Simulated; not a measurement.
# Infrared lines of BN

BN, trigonal, space group R3m (No. 160), a = 2.489 Å and c = 9.669 Å. Zone-centre modes computed with LDA by linear response, at the computed lattice constants. Each line is drawn with a width of 12 cm⁻¹, chosen for the plot; the lines are those of transverse modes, and the longitudinal ones of polar modes lie higher.

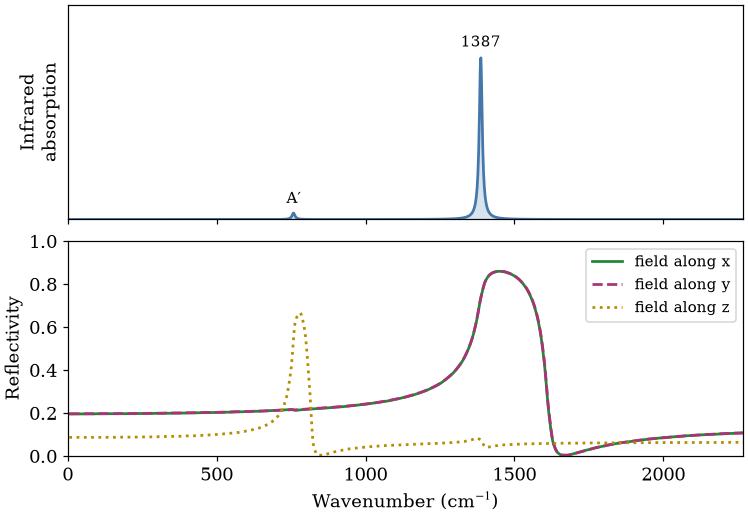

**At which wavenumber is the strongest infrared line?** 1386.8 cm⁻¹.

**How many lines does the infrared spectrum show, counting those above 3 % of the strongest?** Two, although there are 3 optical modes at the zone centre.

With the field along x more than 80 % of the light is reflected from about 1400 to 1530 cm⁻¹: the reststrahlen band. The reflectivity treats each mode as an oscillator whose damping is assumed to be 2 % of its frequency.

Run time: 38 s on 2 threads of Arm Neoverse V2, shared host (DFPT phonons, LDA, BN, 2 atoms, k-mesh 12×12×12, cutoff 420 eV).
